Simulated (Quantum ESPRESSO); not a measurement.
# CdS (Hawleyite): converging a phonon run, part 2 of 4

Wanted: convergence of the phonon frequencies of CdS (Hawleyite).

Quantum ESPRESSO 7.5; DFT LDA, scalar-relativistic, plane waves, PseudoDojo norm-conserving pseudopotentials.

So far. Step 2 (A first look): A gap of 0.86 eV opens on this mesh, so the crystal is taken as an insulator; the start stands at -2.4 GPa. Step 4 (Self-consistent run for the response): The cell stands at 0.002 GPa, close enough for phonons. The relaxed cell has a = 5.760 Å (conventional setting).

## Step 5: Zone-centre response

At q = 0 one unit cell holds all displacements; symmetry groups them into irreducible representations that are solved one by one. The response to a field gives ε∞ and the Born charges, which polar modes need.

Input file ph.in:

```
phonons
&inputph
   prefix = 'x'
   outdir = './tmp'
   fildyn = 'g.dyn'
   tr2_ph = 1.0d-18
   epsil = .true.
/
0.000000000000 0.000000000000 0.000000000000
```

Command:

```sh
$ OMP_NUM_THREADS=1 mpirun -n 8 ph.x -nk 8 -in ph.in > ph.out
```

The program printed:

```text
[banners, grids, parts of the stress and lines that vanish by symmetry left out]
[banner, memory and clock lines left out]
Program PHONON v.7.5

     ./tmp/x.save/

     IMPORTANT: XC functional enforced from input :
     Exchange-correlation= PW
                           (   1   4   0   0   0   0   0)
     Any further DFT definition will be discarded
     Please, verify this is what you really want

     G-vector sticks info

     Reading collected, re-writing distributed wavefunctions in ./tmp/

     Number and degeneracy of irreps per q-point
       N         xq(1)         xq(2)         xq(3)   N irreps
       1   0.000000000   0.000000000   0.000000000       2
        3   3

     Calculation of q =    0.0000000   0.0000000   0.0000000

     phonons

     bravais-lattice index     =            2
     lattice parameter (alat)  =      10.8842  a.u.
     unit-cell volume          =     322.3471 (a.u.)^3
     number of atoms/cell      =            2
     number of atomic types    =            2
     kinetic-energy cut-off    =     112.0000  Ry
     charge density cut-off    =     448.0000  Ry
     convergence threshold     =      1.0E-18
     beta                      =       0.7000
     number of iterations used =            4
     Exchange-correlation= PW
                           (   1   4   0   0   0   0   0)

     celldm(1)=   10.88415  celldm(2)=    0.00000  celldm(3)=    0.00000
     celldm(4)=    0.00000  celldm(5)=    0.00000  celldm(6)=    0.00000

     crystal axes: (cart. coord. in units of alat)
               a(1) = ( -0.5000  0.0000  0.5000 )
               a(2) = (  0.0000  0.5000  0.5000 )
               a(3) = ( -0.5000  0.5000  0.0000 )

     reciprocal axes: (cart. coord. in units 2 pi/alat)
               b(1) = ( -1.0000 -1.0000  1.0000 )
               b(2) = (  1.0000  1.0000  1.0000 )
               b(3) = ( -1.0000  1.0000 -1.0000 )

     Atoms inside the unit cell:

     Cartesian axes

     site n.  atom      mass           positions (alat units)
        1  Cd    112.4140   tau(    1) = (    0.00000    0.00000    0.00000  )
        2  S      32.0600   tau(    2) = (   -0.25000    0.25000    0.25000  )

     Computing dynamical matrix for
                    q = (   0.0000000   0.0000000   0.0000000 )

     25 Sym.Ops. (with q -> -q+G )

     G cutoff = 1344.3348  (  51493 G-vectors)     FFT grid: ( 54, 54, 54)
     number of k points=    29
                       cart. coord. in units 2pi/alat
        k(    1) = (   0.0000000   0.0000000   0.0000000), wk =   0.0039062
        k(    2) = (  -0.1250000   0.1250000  -0.1250000), wk =   0.0312500
        k(    3) = (  -0.2500000   0.2500000  -0.2500000), wk =   0.0312500
        [... further k-points left out ...]

     PseudoPot. # 1 for Cd read from file:
     ./pseudo/Cd.upf
     Pseudo is Norm-conserving + core correction, Zval = 20.0
     Using radial grid of 1336 points,  6 beta functions with:
                l(1) =   0
                l(2) =   0
                l(3) =   1
                l(4) =   1
                l(5) =   2
                l(6) =   2

     PseudoPot. # 2 for S  read from file:
     ./pseudo/S.upf
     Pseudo is Norm-conserving + core correction, Zval =  6.0
     Using radial grid of 1132 points,  6 beta functions with:
                l(1) =   0
                l(2) =   0
                l(3) =   1
                l(4) =   1
                l(5) =   2
                l(6) =   2

     Mode symmetry, T_d (-43m)  point group:

     Electric field:
     Dielectric constant
     Born effective charges as d Force / d E

     Atomic displacements:
     There are    2 irreducible representations

     Representation     1      3 modes -  To be done

     Representation     2      3 modes -  To be done

     Alpha used in Ewald sum =   2.8000

     Electric Fields Calculation

      iter #   1   av.it.:   8.9
      thresh= 1.000E-02 alpha_mix =  0.700 |ddv_scf|^2 =  4.037E-08

      iter #   2   av.it.:  18.3
      thresh= 2.009E-05 alpha_mix =  0.700 |ddv_scf|^2 =  4.157E-09

      iter #   3   av.it.:  17.7
      thresh= 6.447E-06 alpha_mix =  0.700 |ddv_scf|^2 =  5.900E-11

      iter #   4   av.it.:  18.0
      thresh= 7.681E-07 alpha_mix =  0.700 |ddv_scf|^2 =  2.099E-12

      iter #   5   av.it.:  18.4
      thresh= 1.449E-07 alpha_mix =  0.700 |ddv_scf|^2 =  1.284E-13

      iter #   6   av.it.:  18.3
      thresh= 3.583E-08 alpha_mix =  0.700 |ddv_scf|^2 =  1.456E-15

      iter #   7   av.it.:  18.2
      thresh= 3.816E-09 alpha_mix =  0.700 |ddv_scf|^2 =  1.060E-17

      iter #   8   av.it.:  19.1
      thresh= 3.255E-10 alpha_mix =  0.700 |ddv_scf|^2 =  1.278E-19

     End of electric fields calculation

          Dielectric constant in cartesian axis

          (       7.557422260       0.000000000       0.000000000 )
          (       0.000000000       7.557422260       0.000000000 )
          (       0.000000000       0.000000000       7.557422260 )

          Effective charges (d Force / dE) in cartesian axis without acoustic sum rule applied (asr)

           atom    1  Cd    Mean Z*:        2.15980
      Ex  (        2.15980       -0.00000       -0.00000 )
      Ey  (       -0.00000        2.15980        0.00000 )
      Ez  (       -0.00000        0.00000        2.15980 )
           atom    2  S     Mean Z*:       -2.18879
      Ex  (       -2.18879        0.00000       -0.00000 )
      Ey  (        0.00000       -2.18879       -0.00000 )
      Ez  (       -0.00000       -0.00000       -2.18879 )

          Effective charges Sum: Mean:       -0.02898
             -0.02898        0.00000       -0.00000
              0.00000       -0.02898        0.00000
             -0.00000        0.00000       -0.02898

          Effective charges (d Force / dE) in cartesian axis with asr applied:
           atom    1  Cd    Mean Z*:        2.17429
      E*x (        2.17429       -0.00000       -0.00000 )
      E*y (       -0.00000        2.17429        0.00000 )
      E*z (       -0.00000        0.00000        2.17429 )
           atom    2  S     Mean Z*:       -2.17429
      E*x (       -2.17429        0.00000        0.00000 )
      E*y (        0.00000       -2.17429       -0.00000 )
      E*z (        0.00000       -0.00000       -2.17429 )

     Representation #   1 modes #   1   2   3

     Self-consistent Calculation

      iter #   1   av.it.:   8.6
      thresh= 1.000E-02 alpha_mix =  0.700 |ddv_scf|^2 =  7.135E-08

      iter #   2   av.it.:  18.2
      thresh= 2.671E-05 alpha_mix =  0.700 |ddv_scf|^2 =  9.813E-09

      iter #   3   av.it.:  17.9
      thresh= 9.906E-06 alpha_mix =  0.700 |ddv_scf|^2 =  7.666E-11

      iter #   4   av.it.:  18.0
      thresh= 8.756E-07 alpha_mix =  0.700 |ddv_scf|^2 =  9.988E-13

      iter #   5   av.it.:  18.5
      thresh= 9.994E-08 alpha_mix =  0.700 |ddv_scf|^2 =  6.083E-14

      iter #   6   av.it.:  18.5
      thresh= 2.466E-08 alpha_mix =  0.700 |ddv_scf|^2 =  3.438E-16

[...]
End of self-consistent calculation

     Convergence has been achieved

     Representation #   2 modes #   4   5   6

     Self-consistent Calculation

[...]
iter #   2   av.it.:  19.2
      thresh= 1.957E-04 alpha_mix =  0.700 |ddv_scf|^2 =  5.786E-07

      iter #   3   av.it.:  18.8
      thresh= 7.606E-05 alpha_mix =  0.700 |ddv_scf|^2 =  1.229E-09

      iter #   4   av.it.:  19.0
      thresh= 3.506E-06 alpha_mix =  0.700 |ddv_scf|^2 =  1.134E-10

      iter #   5   av.it.:  19.1
      thresh= 1.065E-06 alpha_mix =  0.700 |ddv_scf|^2 =  2.421E-13

      iter #   6   av.it.:  19.4
      thresh= 4.920E-08 alpha_mix =  0.700 |ddv_scf|^2 =  2.112E-15

      iter #   7   av.it.:  19.0
      thresh= 4.596E-09 alpha_mix =  0.700 |ddv_scf|^2 =  6.385E-17

      iter #   8   av.it.:  18.9
      thresh= 7.990E-10 alpha_mix =  0.700 |ddv_scf|^2 =  5.465E-19

     End of self-consistent calculation

     Convergence has been achieved

     Number of q in the star =    1
     List of q in the star:
          1   0.000000000   0.000000000   0.000000000

          Dielectric constant in cartesian axis

          (       7.557422260       0.000000000       0.000000000 )
          (       0.000000000       7.557422260       0.000000000 )
          (       0.000000000       0.000000000       7.557422260 )

          Effective charges (d Force / dE) in cartesian axis without acoustic sum rule applied (asr)

           atom    1  Cd    Mean Z*:        2.15980
      Ex  (        2.15980       -0.00000       -0.00000 )
      Ey  (       -0.00000        2.15980        0.00000 )
      Ez  (       -0.00000        0.00000        2.15980 )
           atom    2  S     Mean Z*:       -2.18879
      Ex  (       -2.18879        0.00000       -0.00000 )
      Ey  (        0.00000       -2.18879       -0.00000 )
      Ez  (       -0.00000       -0.00000       -2.18879 )

          Effective charges Sum: Mean:       -0.02898
             -0.02898        0.00000       -0.00000
              0.00000       -0.02898        0.00000
             -0.00000        0.00000       -0.02898

          Effective charges (d Force / dE) in cartesian axis with asr applied:
           atom    1  Cd    Mean Z*:        2.17429
      E*x (        2.17429       -0.00000       -0.00000 )
      E*y (       -0.00000        2.17429        0.00000 )
      E*z (       -0.00000        0.00000        2.17429 )
           atom    2  S     Mean Z*:       -2.17429
      E*x (       -2.17429        0.00000        0.00000 )
      E*y (        0.00000       -2.17429       -0.00000 )
      E*z (        0.00000       -0.00000       -2.17429 )

     Diagonalizing the dynamical matrix

     q = (    0.000000000   0.000000000   0.000000000 )

 **************************************************************************
     freq (    1) =       0.025169 [THz] =       0.839542 [cm-1]
     freq (    2) =       0.025169 [THz] =       0.839542 [cm-1]
     freq (    3) =       0.025169 [THz] =       0.839542 [cm-1]
     freq (    4) =       7.311949 [THz] =     243.900371 [cm-1]
     freq (    5) =       7.311949 [THz] =     243.900371 [cm-1]
     freq (    6) =       7.311949 [THz] =     243.900371 [cm-1]
 **************************************************************************

     Mode symmetry, T_d (-43m)  point group:

     freq (   1-   3) =          0.8  [cm-1]   --> T_2  G_15 P_4   I+R
     freq (   4-   6) =        243.9  [cm-1]   --> T_2  G_15 P_4   I+R
```

It took 4.4 min on 8 MPI ranks of Arm Neoverse V2, shared host; 35 min of CPU time.

Numbers from this step:

| Item | Value |
| --- | --- |
| miss of the charge sum rule | 0.02899 e |
| largest acoustic frequency at the zone centre before the sum rule | 0.84 cm⁻¹ |
| highest optical zone-centre mode (no LO-TO term) | 243.9 cm⁻¹ |
| lowest optical zone-centre mode | 243.9 cm⁻¹ |
| mean high-frequency dielectric constant | 7.557 |
| largest Born charge in size (third of the trace) | 2.189 e |

Born charge (rows field, columns displacement), before the sum rule (e), principal values of the symmetric part by kind of site:

```csv
atom,atoms with these values,low,middle,high,mean
Cd1,1,2.16,2.16,2.16,2.16
S2,1,-2.19,-2.19,-2.19,-2.19
```

In full for S2:

```
-2.19  0.00  0.00
 0.00 -2.19  0.00
 0.00  0.00 -2.19
```

High-frequency dielectric tensor:

```
7.56 0.00 0.00
0.00 7.56 0.00
0.00 0.00 7.56
```

The acoustic modes at Γ come out as far as 0.8 cm⁻¹ from zero, where they should vanish, a small numerical error; the Born charges miss their sum rule by 0.029 e, which is fair.

## Step 6: Zone-centre analysis

A rigid shift of the crystal must cost nothing, but grids and finite bases break this; the acoustic sum rule is imposed before the matrix is diagonalised again. With Born charges the intensities follow, and the static dielectric tensor.

Input file dynmat.in:

```
&input
   fildyn = 'g.dyn'
   asr = 'simple'
   fileig = 'dynmat.eig'
   lperm = .true.
/
```

Command:

```sh
$ dynmat.x -in dynmat.in > dynmat.out
```

The program printed:

```text
[banner, memory and clock lines left out]
Program DYNMAT v.7.5

     Reading Dynamical Matrix from file g.dyn
     ...Force constants read
     ...epsilon and Z* read
     A direction for q was not specified:TO-LO splitting will be absent

     Polarizability (A^3 units)
     multiply by 0.313892 for Clausius-Mossotti correction
        24.925877    0.000000    0.000000
         0.000000   24.925877    0.000000
         0.000000    0.000000   24.925877

     IR activities are in (D/A)^2/amu units

# mode   [cm-1]    [THz]      IR
    1      0.00    0.0000    0.0000
    2      0.00    0.0000    0.0000
    3      0.00    0.0000    0.0000
    4    243.90    7.3120    4.3723
    5    243.90    7.3120    4.3723
    6    243.90    7.3120    4.3723

Electronic dielectric permittivity tensor (relative, adimensional)
         7.557422    0.000000    0.000000
         0.000000    7.557422    0.000000
         0.000000    0.000000    7.557422

 ... with zone-center polar mode contributions
        10.839193    0.000000    0.000000
         0.000000   10.839193    0.000000
         0.000000    0.000000   10.839193
```

It took 0.47 s on 1 thread.

Numbers from this step:

* mean static dielectric constant: 10.84

Unit eigenvectors of the mass-weighted matrix after the sum rule; no LO-TO term. Modes at Γ, with each element's share of the kinetic energy:

```csv
mode,frequency (cm⁻¹),symmetry,Cd %,S %
1,0.0,acoustic,78,22
2,0.0,acoustic,78,22
3,0.0,acoustic,78,22
4,243.9,T2,22,78
5,243.9,T2,22,78
6,243.9,T2,22,78
```

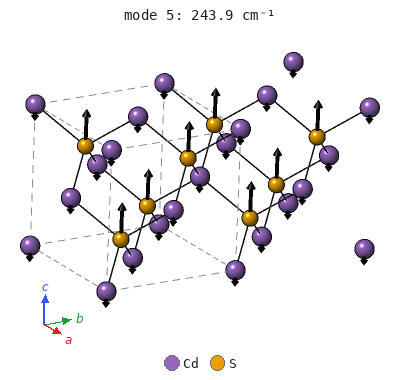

Displacement patterns of mode 5 at Γ; arrows are exaggerated. Bonds to atoms that aren't drawn are left out. 1×2×1 conventional cells are drawn. Some periodic images of atoms are drawn too.

Degenerate modes summed, no LO-TO term. Lines of the infrared spectrum (strongest = 100):

```csv
position (cm⁻¹),lines merged,label,"IR intensity, relative"
244,3,T2,100
```

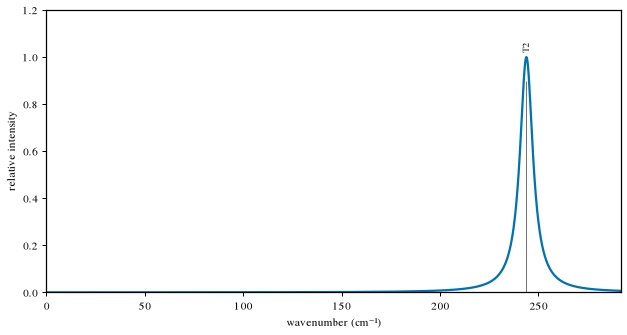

The infrared spectrum, broadened with Lorentzians of width 8 cm⁻¹; bars mark the lines.

Static dielectric tensor (ions relaxed, fixed cell):

```
10.84  0.00  0.00
 0.00 10.84  0.00
 0.00  0.00 10.84
```

The rule moves no optical mode by more than 0.1 cm⁻¹.

## Step 7: Modes along a direction of q (1 0 0)

A longitudinal polar mode sets up a macroscopic field that stiffens it; the term hangs on the direction from which q goes to zero.

Input file dynmat.in:

```
&input
   fildyn = 'g.dyn'
   asr = 'simple'
   fileig = 'dynmat.eig'
   q(1) = 1.0
   q(2) = 0.0
   q(3) = 0.0
/
```

Command:

```sh
$ dynmat.x -in dynmat.in > dynmat.out
```

The program printed:

```text
[banner, memory and clock lines left out]
Program DYNMAT v.7.5

     Reading Dynamical Matrix from file g.dyn
     ...Force constants read
     ...epsilon and Z* read

     Polarizability (A^3 units)
     multiply by 0.313892 for Clausius-Mossotti correction
        24.925877    0.000000    0.000000
         0.000000   24.925877    0.000000
         0.000000    0.000000   24.925877

     IR activities are in (D/A)^2/amu units

# mode   [cm-1]    [THz]      IR
    1     -0.00   -0.0000    0.0000
    2      0.00    0.0000    0.0000
    3      0.00    0.0000    0.0000
    4    243.90    7.3120    4.3723
    5    243.90    7.3120    4.3723
    6    292.10    8.7568    4.3723
```

Wall time 0.47 s (1 thread).

Read from the output:

| Property | Result |
| --- | --- |
| highest mode moved by the LO-TO term | 292.1 cm⁻¹ |

Zone-centre frequencies as printed; negative means imaginary. Modes:

```csv
mode,frequency (cm⁻¹)
1,0
2,0
3,0
4,243.9
5,243.9
6,292.1
```

The field moves one mode, from 244 to 292 cm⁻¹; the others stay.

## Step 8: Self-consistent run for the response, k mesh 4×4×4

The response is a sum over the zone, so the k mesh is scanned at a fixed cell.

Input file scf.in:

```
&control
   calculation = 'scf'
   prefix = 'x'
   outdir = './tmp'
   pseudo_dir = './pseudo'
   tprnfor = .true.
   tstress = .true.
/
&system
   ibrav = 2
   celldm(1) = 10.88415168
   nat = 2
   ntyp = 2
   ecutwfc = 112.0
   occupations = 'fixed'
   nbnd = 15
/
&electrons
   conv_thr = 1.0d-12
   mixing_beta = 0.7
   electron_maxstep = 100
/
ATOMIC_SPECIES
 Cd    112.4140  Cd.upf
 S      32.0600  S.upf
ATOMIC_POSITIONS crystal
 Cd     0.000000000   0.000000000   0.000000000
 S      0.250000000   0.250000000   0.250000000
K_POINTS automatic
 4 4 4 0 0 0
```

Command:

```sh
$ OMP_NUM_THREADS=1 mpirun -n 8 pw.x -nk 8 -in scf.in > scf.out
```

The program printed:

```text
[banners, grids, parts of the stress and lines that vanish by symmetry left out]
[banner, memory and clock lines left out]
Program PWSCF v.7.5

[...]
kinetic-energy cutoff     =     112.0000  Ry
     charge density cutoff     =     448.0000  Ry
     scf convergence threshold =      1.0E-12
[...]
Exchange-correlation= SLA  PW   NOGX NOGC
                           (   1   4   0   0   0   0   0)
[...]
24 Sym. Ops. (no inversion) found
[...]
number of k points=     8
[...]
End of self-consistent calculation
[...]
highest occupied, lowest unoccupied level (ev):     7.2838    8.2091
!    total energy              =    -372.77470078 Ry
[...]
convergence has been achieved in  11 iterations
[...]
atom    1 type  1   force =     0.00000000    0.00000000   -0.00000000
     atom    2 type  2   force =     0.00000000    0.00000000    0.00000000
     Total force =     0.000000     Total SCF correction =     0.000000
[...]
total   stress  (Ry/bohr**3)                   (kbar)     P=        1.93
[...]
XML data file, charge density, pseudopotentials, collected wavefunctions
```

The job ended after 3.4 s (8 MPI ranks).

## Step 9: Zone-centre response, k mesh 4×4×4

It starts from a fresh copy of the ground state of step 8.

ph.in: that of step 5 with these lines changed.

```diff
@@ -4,3 +4,3 @@
    outdir = './tmp'
-   fildyn = 'g.dyn'
+   fildyn = 's.dyn'
    tr2_ph = 1.0d-18
```

Command:

```sh
$ OMP_NUM_THREADS=1 mpirun -n 8 ph.x -nk 8 -in ph.in > ph.out
```

The program printed:

```text
[banners, grids, parts of the stress and lines that vanish by symmetry left out]
[banner, memory and clock lines left out]
Program PHONON v.7.5

[...]
Exchange-correlation= PW
                           (   1   4   0   0   0   0   0)
[...]
kinetic-energy cut-off    =     112.0000  Ry
     charge density cut-off    =     448.0000  Ry
     convergence threshold     =      1.0E-18
[...]
Exchange-correlation= PW
                           (   1   4   0   0   0   0   0)
[...]
q = (   0.0000000   0.0000000   0.0000000 )
     25 Sym.Ops. (with q -> -q+G )
     G cutoff = 1344.3348  (  51493 G-vectors)     FFT grid: ( 54, 54, 54)
     number of k points=     8
[...]
Mode symmetry, T_d (-43m)  point group:
[...]
Dielectric constant
[...]
End of electric fields calculation
          Dielectric constant in cartesian axis
          (      17.215796424      -0.000000000      -0.000000000 )
[...]
Ey  (       -0.00000        2.44374        0.00000 )
      Ez  (       -0.00000        0.00000        2.44374 )
           atom    2  S     Mean Z*:       -3.09345
      Ex  (       -3.09345        0.00000        0.00000 )
      Ey  (        0.00000       -3.09345       -0.00000 )
      Ez  (        0.00000       -0.00000       -3.09345 )
          Effective charges Sum: Mean:       -0.64971
[...]
Effective charges (d Force / dE) in cartesian axis with asr applied:
           atom    1  Cd    Mean Z*:        2.76859
[...]
atom    2  S     Mean Z*:       -2.76859
[...]
q = (    0.000000000   0.000000000   0.000000000 )
[...]
freq (    1) =       0.024753 [THz] =       0.825681 [cm-1]
     freq (    2) =       0.024753 [THz] =       0.825681 [cm-1]
     freq (    3) =       0.024753 [THz] =       0.825681 [cm-1]
     freq (    4) =       7.305930 [THz] =     243.699589 [cm-1]
     freq (    5) =       7.305930 [THz] =     243.699589 [cm-1]
     freq (    6) =       7.305930 [THz] =     243.699589 [cm-1]
[...]
Mode symmetry, T_d (-43m)  point group:
     freq (   1-   3) =          0.8  [cm-1]   --> T_2  G_15 P_4   I+R
     freq (   4-   6) =        243.7  [cm-1]   --> T_2  G_15 P_4   I+R
```

The job ended after 71 s (8 MPI ranks; 9.3 min of CPU time).

## Step 10: Ground state, k mesh 6×6×6

scf.in: that of step 8 with these lines changed.

```diff
@@ -29,2 +29,2 @@
 K_POINTS automatic
- 4 4 4 0 0 0
+ 6 6 6 0 0 0
```

Command:

```sh
$ OMP_NUM_THREADS=1 mpirun -n 8 pw.x -nk 8 -in scf.in > scf.out
```

The program printed:

```text
[banners, grids, parts of the stress and lines that vanish by symmetry left out]
[banner, memory and clock lines left out]
Program PWSCF v.7.5

[...]
kinetic-energy cutoff     =     112.0000  Ry
     charge density cutoff     =     448.0000  Ry
     scf convergence threshold =      1.0E-12
[...]
Exchange-correlation= SLA  PW   NOGX NOGC
                           (   1   4   0   0   0   0   0)
[...]
24 Sym. Ops. (no inversion) found
[...]
number of k points=    16
[...]
End of self-consistent calculation
[...]
highest occupied, lowest unoccupied level (ev):     7.2606    8.2008
!    total energy              =    -372.77752048 Ry
[...]
convergence has been achieved in  11 iterations
[...]
atom    1 type  1   force =    -0.00000000    0.00000000   -0.00000000
     atom    2 type  2   force =     0.00000000    0.00000000    0.00000000
     Total force =     0.000000     Total SCF correction =     0.000000
[...]
total   stress  (Ry/bohr**3)                   (kbar)     P=        0.12
[...]
XML data file, charge density, pseudopotentials, collected wavefunctions
```

Elapsed: 5.6 s, on 8 MPI ranks; 44 s of CPU time.

(Continued in part 3 of 4.)

[Host names and launcher messages were left out of these logs when they were recorded.]

[Logs are printed without paths, hosts, clocks, repeated set-up lines and the standing remarks that a program may print on its own settings, such as how far it seeks lower states.]

[Hosts, paths, dates, database ids (printed as entryN), source tags and the programs' standing remarks are cut or masked in the printed files.]
